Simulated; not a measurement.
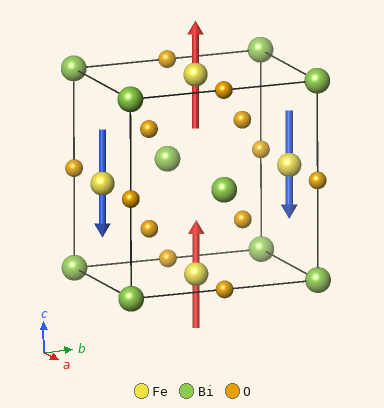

An orthographic spheres-only view of the structure, slightly off an axis. Thin lines show the cell (the run's own, in a reduced setting), with boundary atoms drawn in all their periodic places. Arrows are the site magnetic moments above 0.25 μB (those induced on non-metal atoms are left out); longer means larger, and red and blue are up and down (without spin-orbit coupling the axis itself is arbitrary).

This is the lowest state found for FeBiO$_{3}$. Theory: DFT, PAW plane waves, r2SCAN. Numerical settings: a 500 eV plane-wave basis, k-points about 0.38 Å⁻¹ apart, Fermi-Dirac smearing of 0.1 eV, collinear spins.

Q: What do the arrows say about the order?

A: Antiferromagnetic (within this cell). Site moments: 1 Fe +3.8 μB and 1 Fe −3.8 μB. The net spin moment of the whole cell is 0.0 μB.

About the cell: it is a structure as deposited in the Crystallography Open Database, scaled to 96.2 % of the listed volume, and it is unrelaxed. It went into a calculation with the program.

Cost: the run behind this (10 atoms in its input) took 96 s of wall time on 2 threads (processor not recorded). The program was a development build.
